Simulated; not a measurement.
# AlO (quartet): from Hartree-Fock to the top rungs at distance Al1–O2 = 4.839 Å, 6-31G, part 2 of 2

Gaussian basis; 6-31G, core rule «outside noble gas», up to 6 orbitals frozen. The steps go on from the part before.

## Step 12: CASSCF and MRCISD+Q, 5 electrons in 5 orbitals

in.yaml reads:

```yaml
crystal:
  periodic: [false, false, false]
  atoms:
    - {symbol: Al, position_ang: [0.000000, 0.000000, 0.000000]}
    - {symbol: O, position_ang: [0.000000, 0.000000, 4.839000]}
basis:
  gaussian: {orbitals: 6-31G}
magnetization: {spin_polarized: false, initial_magnetization: 3}
correlation: {method: fic_mrcisd_q, electrons: outside_noble_gas, active_space: {window: {electrons: 5, orbitals: 5}}}
```

Run with:

```
dft run in.yaml --threads 1 --pin off --events-out ev --progress --plain --max-ram 2393MiB
```

Standard output, cut to the lines that bear on the results:

```text
Functional definition: HF
  name "HF"
  cite "Fock, Z. Phys. 61, 126 (1930) doi:10.1007/BF01340294"
  parent pbe
[...]
213 factors; integrals over basis functions are off by at most 3.2e-4 eV
[...]
mean field -8616.01982222 eV, -316.6328883184 hartree, gradient 1.4e-6 eV, S^2 3.750000; 21 other end points of the search recorded, 0 dependent functions left out
reference -8616.01982222 eV, -316.6328883184 hartree; 12, 9 occupied and 10, 13 virtual orbitals, 213 factors
state -8616.36603348 eV, -316.6456113479 hartree
contracted CI cycle   1: correlation 0.00000000 eV, 0.0000000000 hartree, residual 1.22e1 eV
contracted CI cycle   2: correlation -1.90976579 eV, -0.0701825984 hartree, residual 1.92e0 eV
contracted CI cycle   3: correlation -2.00355573 eV, -0.0736293150 hartree, residual 5.81e-1 eV
contracted CI cycle   4: correlation -2.01279813 eV, -0.0739689670 hartree, residual 1.80e-1 eV
contracted CI cycle   5: correlation -2.01353853 eV, -0.0739961761 hartree, residual 5.26e-2 eV
contracted CI cycle   6: correlation -2.01359902 eV, -0.0739983992 hartree, residual 1.66e-2 eV
contracted CI cycle   7: correlation -2.01360523 eV, -0.0739986273 hartree, residual 6.60e-3 eV
contracted CI cycle   8: correlation -2.01360668 eV, -0.0739986808 hartree, residual 4.51e-3 eV
contracted CI cycle   9: correlation -2.01360845 eV, -0.0739987456 hartree, residual 6.26e-3 eV
contracted CI cycle  10: correlation -2.01360960 eV, -0.0739987880 hartree, residual 3.41e-3 eV
contracted CI cycle  11: correlation -2.01360985 eV, -0.0739987971 hartree, residual 9.83e-4 eV
state -8616.36603348 eV, -316.6456113479 hartree; corrected -8618.46563393 eV, -316.7227702411 hartree
Total energy: -8618.46563393 eV, -316.7227702411 hartree
```

Run time: 1.7 s. Hardware: 1 thread of Arm Neoverse V2, shared host.

From the report: 4 determinants; active occupations 1.95, 1.00, 1.00, 1.00, 0.05.

## Step 13: CASSCF and NEVPT2, 5 electrons in 5 orbitals

in.yaml, as its differences from that of step 12:

```diff
@@ -8,2 +8,2 @@
 magnetization: {spin_polarized: false, initial_magnetization: 3}
-correlation: {method: fic_mrcisd_q, electrons: outside_noble_gas, active_space: {window: {electrons: 5, orbitals: 5}}}
+correlation: {method: sc_nevpt2, electrons: outside_noble_gas, active_space: {window: {electrons: 5, orbitals: 5}}}
```

Launched as before.

Standard output, cut to the lines that bear on the results:

```text
Functional definition: HF
  name "HF"
  cite "Fock, Z. Phys. 61, 126 (1930) doi:10.1007/BF01340294"
  parent pbe
[...]
213 factors; integrals over basis functions are off by at most 3.2e-4 eV
[...]
mean field -8616.01982222 eV, -316.6328883184 hartree, gradient 1.4e-6 eV, S^2 3.750000; 21 other end points of the search recorded, 0 dependent functions left out
reference -8616.01982222 eV, -316.6328883184 hartree; 12, 9 occupied and 10, 13 virtual orbitals, 213 factors
state -8616.36603348 eV, -316.6456113479 hartree
state -8616.36603348 eV, -316.6456113479 hartree; corrected -8617.94537522 eV, -316.7036510860 hartree
Total energy: -8617.94537522 eV, -316.7036510860 hartree
```

Run time: 1.4 s. Hardware: 1 thread of Arm Neoverse V2, shared host.

From the report: 4 determinants; active occupations 1.95, 1.00, 1.00, 1.00, 0.05.

## Step 14: CASSCF and MRCISD+Q, 9 electrons in 8 orbitals

in.yaml reads:

```yaml
crystal:
  periodic: [false, false, false]
  atoms:
    - {symbol: Al, position_ang: [0.000000, 0.000000, 0.000000]}
    - {symbol: O, position_ang: [0.000000, 0.000000, 4.839000]}
basis:
  gaussian: {orbitals: 6-31G}
magnetization: {spin_polarized: false, initial_magnetization: 3}
correlation: {method: fic_mrcisd_q, electrons: outside_noble_gas, active_space: {window: {electrons: 9, orbitals: 8}, shells: [{species: Al, l: s, shell: 3}, {species: Al, l: p, shell: 3}, {species: O, l: s, shell: 2}, {species: O, l: p, shell: 2}]}}
```

The command is unchanged.

Standard output, cut to the lines that bear on the results:

```text
Functional definition: HF
  name "HF"
  cite "Fock, Z. Phys. 61, 126 (1930) doi:10.1007/BF01340294"
  parent pbe
[...]
355 factors; integrals over basis functions are off by at most 5.3e-8 eV
[...]
mean field -8616.01983803 eV, -316.6328888997 hartree, gradient 1.4e-6 eV, S^2 3.750000; 22 other end points of the search recorded, 0 dependent functions left out
reference -8616.01983803 eV, -316.6328888997 hartree; 12, 9 occupied and 10, 13 virtual orbitals, 355 factors
state -8616.66970702 eV, -316.6567711444 hartree
contracted CI cycle   1: correlation 0.00000000 eV, 0.0000000000 hartree, residual 1.21e1 eV
contracted CI cycle   2: correlation -1.71749594 eV, -0.0631168117 hartree, residual 1.31e0 eV
contracted CI cycle   3: correlation -1.74638656 eV, -0.0641785225 hartree, residual 2.78e-1 eV
contracted CI cycle   4: correlation -1.74792390 eV, -0.0642350187 hartree, residual 5.34e-2 eV
contracted CI cycle   5: correlation -1.74797145 eV, -0.0642367659 hartree, residual 6.69e-3 eV
contracted CI cycle   6: correlation -1.74797227 eV, -0.0642367963 hartree, residual 1.61e-3 eV
contracted CI cycle   7: correlation -1.74797233 eV, -0.0642367982 hartree, residual 3.00e-4 eV
state -8616.66970702 eV, -316.6567711444 hartree; corrected -8618.46312698 eV, -316.7226781124 hartree
Total energy: -8618.46312698 eV, -316.7226781124 hartree
Checks for a lower state left out: starts, orbital_swaps
```

Run time: 2.1 s. Hardware: 1 thread of Arm Neoverse V2, shared host.

From the report: 392 determinants; active occupations 2.00, 2.00, 1.91, 1.00, 1.00, 1.00, 0.04, 0.04.

## Step 15: CASSCF and NEVPT2, 9 electrons in 8 orbitals

in.yaml reads:

```yaml
crystal:
  periodic: [false, false, false]
  atoms:
    - {symbol: Al, position_ang: [0.000000, 0.000000, 0.000000]}
    - {symbol: O, position_ang: [0.000000, 0.000000, 4.839000]}
basis:
  gaussian: {orbitals: 6-31G}
magnetization: {spin_polarized: false, initial_magnetization: 3}
correlation: {method: sc_nevpt2, electrons: outside_noble_gas, active_space: {window: {electrons: 9, orbitals: 8}, shells: [{species: Al, l: s, shell: 3}, {species: Al, l: p, shell: 3}, {species: O, l: s, shell: 2}, {species: O, l: p, shell: 2}]}}
```

Launched as before.

Standard output, cut to the lines that bear on the results:

```text
Functional definition: HF
  name "HF"
  cite "Fock, Z. Phys. 61, 126 (1930) doi:10.1007/BF01340294"
  parent pbe
[...]
355 factors; integrals over basis functions are off by at most 5.3e-8 eV
[...]
mean field -8616.01983803 eV, -316.6328888997 hartree, gradient 1.4e-6 eV, S^2 3.750000; 22 other end points of the search recorded, 0 dependent functions left out
reference -8616.01983803 eV, -316.6328888997 hartree; 12, 9 occupied and 10, 13 virtual orbitals, 355 factors
state -8616.66970702 eV, -316.6567711444 hartree
state -8616.66970702 eV, -316.6567711444 hartree; corrected -8617.92381115 eV, -316.7028586214 hartree
Total energy: -8617.92381115 eV, -316.7028586214 hartree
Checks for a lower state left out: starts, orbital_swaps
```

It took 1.5 s on 1 thread of Arm Neoverse V2, shared host.

From the report: 392 determinants; active occupations 2.00, 2.00, 1.91, 1.00, 1.00, 1.00, 0.04, 0.04.

## Step 16: Full CI

in.yaml reads:

```yaml
crystal:
  periodic: [false, false, false]
  atoms:
    - {symbol: Al, position_ang: [0.000000, 0.000000, 0.000000]}
    - {symbol: O, position_ang: [0.000000, 0.000000, 4.839000]}
basis:
  gaussian: {orbitals: 6-31G}
magnetization: {spin_polarized: false, initial_magnetization: 3}
correlation: {method: fci, electrons: outside_noble_gas}
```

Same command.

Standard output, cut to the lines that bear on the results:

```text
Functional definition: HF
  name "HF"
  cite "Fock, Z. Phys. 61, 126 (1930) doi:10.1007/BF01340294"
  parent pbe
[...]
355 factors; integrals over basis functions are off by at most 5.3e-8 eV
[...]
mean field -8616.01983803 eV, -316.6328888997 hartree, gradient 1.8e-9 eV, S^2 3.750000; 21 other end points of the search recorded, 0 dependent functions left out
[...]
determinant -8616.01983803 eV, -316.6328888997 hartree, with singles and doubles -8618.45054611 eV, -316.7222157740 hartree
determinant -8616.00655379 eV, -316.6324007129 hartree, with singles and doubles -8618.43356985 eV, -316.7215919081 hartree
determinant -8616.00494702 eV, -316.6323416650 hartree, with singles and doubles -8618.43104118 eV, -316.7214989812 hartree
determinant -8616.00359652 eV, -316.6322920350 hartree, with singles and doubles -8618.43046377 eV, -316.7214777614 hartree
determinant -8616.01983803 eV, -316.6328888997 hartree, with singles and doubles -8618.45069305 eV, -316.7222211740 hartree
determinant -8616.00655379 eV, -316.6324007129 hartree, with singles and doubles -8618.43367336 eV, -316.7215957119 hartree
determinant -8616.00494702 eV, -316.6323416650 hartree, with singles and doubles -8618.43118015 eV, -316.7215040880 hartree
determinant -8616.00359652 eV, -316.6322920350 hartree, with singles and doubles -8618.43058534 eV, -316.7214822291 hartree
6 core orbitals not correlated: weight in the atoms' cores, before any rotation towards them, 1.000 or more for the frozen orbitals, at most 0.000 for the correlated occupied ones
reference -8616.01983803 eV, -316.6328888997 hartree; 6, 3 occupied and 10, 13 virtual orbitals, 355 factors
state -8618.46907594 eV, -316.7228967325 hartree
Total energy: -8618.46907594 eV, -316.7228967325 hartree
```

It took 31 s on 1 thread of Arm Neoverse V2, shared host; peak memory 0.36 GiB.

From the report: 1,121,120 determinants, symmetry B2.

## Step 17: Natural occupations

Natural occupations of the FCI state about the gap (report; correlated orbitals 1 to 10): 1.989, 1.907, 1.905, 1.071, 0.995, 0.923, 0.113, 0.042, 0.016, 0.010. The count of effectively unpaired electrons, Σ n²(2 − n)², is 3.10; a single determinant of this spin has 3.

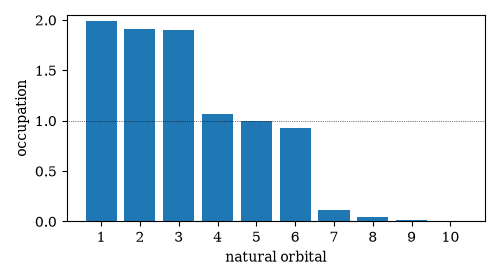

Natural occupations of the FCI state.

## Step 18: All levels against the top one

The yardstick is full CI for this spin, exact in this basis with these frozen cores. Rows without a time come out of other runs: HF, MP2 and CCSD of CCSD(T), CCSDT of CCSDT(Q), CASSCF and MRCISD of the multireference runs. The times of RCCSD(T), UCCSD(T) include forces.

Differences are taken before rounding.

```tsv
method	energy from the lowest RHF (meV)	from FCI (meV)	time
RHF	0.0	+2449.3	
UHF	-58.0	+2391.3	
RMP2	-1856.7	+592.6	
UMP2	-1876.2	+573.0	
CISD	-2324.1	+125.1	0.87 s
RCCSD	-2430.9	+18.3	
UCCSD	-2432.2	+17.1	
RCCSD(T)	-2443.4	+5.8	1.7 s
UCCSD(T)	-2444.5	+4.8	1.6 s
BCCD(T)	-2443.3	+5.9	1.4 s
RCCSDT	-2447.6	+1.6	
UCCSDT	-2448.7	+0.6	
CISDTQ	-2445.2	+4.1	8 s
RCCSDT(Q)	-2448.4	+0.8	6 s
UCCSDT(Q)	-2449.5	-0.3	5.5 s
RCCSDTQ	-2449.2	0.0	87 s
UCCSDTQ	-2450.2	-1.0	79 s
CASSCF pair	-346.2	+2103.0	
NEVPT2 pair	-1925.6	+523.7	1.4 s
MRCISD pair	-2359.8	+89.4	
MRCISD+Q pair	-2445.8	+3.4	1.7 s
CASSCF valence	-649.9	+1799.4	
NEVPT2 valence	-1904.0	+545.3	1.5 s
MRCISD valence	-2397.9	+51.4	
MRCISD+Q valence	-2443.3	+5.9	2.1 s
FCI	-2449.3	0	31 s
```

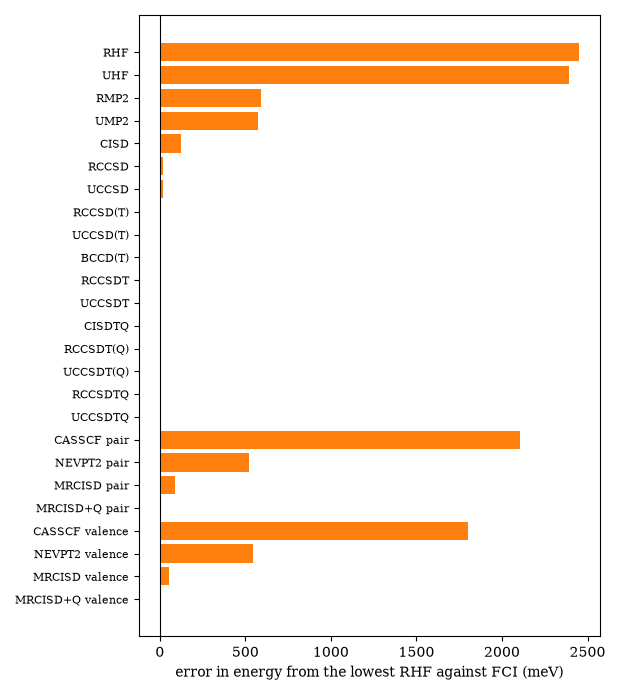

Error of each method against FCI.

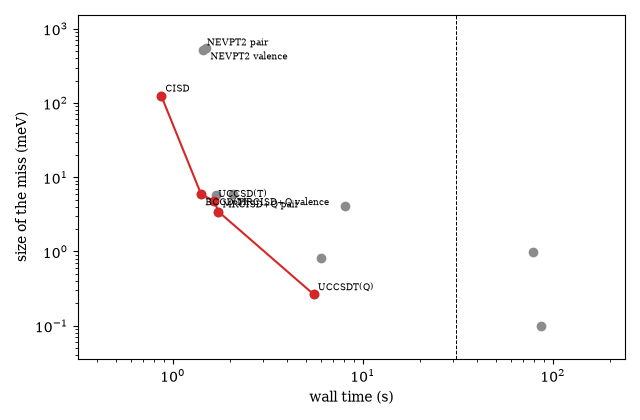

Accuracy for the time spent; red marks the levels that beat every quicker one drawn (of those quicker than the yardstick), and the dashed line is the time of FCI. Only those levels and the largest misses are named. Misses under 0.1 meV are drawn at that value. Times are from a shared host.

## Step 19: Summary of results

This closing draws on all 2 parts.

| quantity | value |
| --- | --- |
| FCI below the RHF energy | -2.4493 eV |
| RMP2 from FCI | +592.6 meV |
| UMP2 from FCI | +573.0 meV |
| RCCSD from FCI | +18.3 meV |
| RCCSD(T) from FCI | +5.8 meV |
| UCCSD(T) from FCI | +4.8 meV |
| RCCSDT(Q) from FCI | +0.8 meV |
| UCCSDT(Q) from FCI | -0.3 meV |
| NEVPT2 pair from FCI | +523.7 meV |
| MRCISD+Q pair from FCI | +3.4 meV |
| NEVPT2 valence from FCI | +545.3 meV |
| levels within 1 kcal/mol (43 meV) | RCCSD, UCCSD, RCCSD(T), UCCSD(T), BCCD(T), RCCSDT, UCCSDT, CISDTQ, RCCSDT(Q), UCCSDT(Q), RCCSDTQ, UCCSDTQ, MRCISD+Q pair, MRCISD+Q valence |
| T1 diagnostic | 0.010 |
| effectively unpaired electrons | 3.10 |

**Reading.** RCCSD(T) lands +5.8 meV from the yardstick (0.2 % of the correlation energy). One determinant dominates. Of the multireference levels listed MRCISD+Q pair comes nearest in total energy (+3.4 meV), which doesn't show that its space is the better one. These misses are within one basis, not against nature; the frozen cores of restricted and unrestricted runs differ, which can shift their rows.

For cost: UCCSDT(Q) gets within 0.3 meV in 5.5 s, where FCI took 31 s; the quickest level in the cost chart, CISD, takes 0.87 s and misses by 125.1 meV.
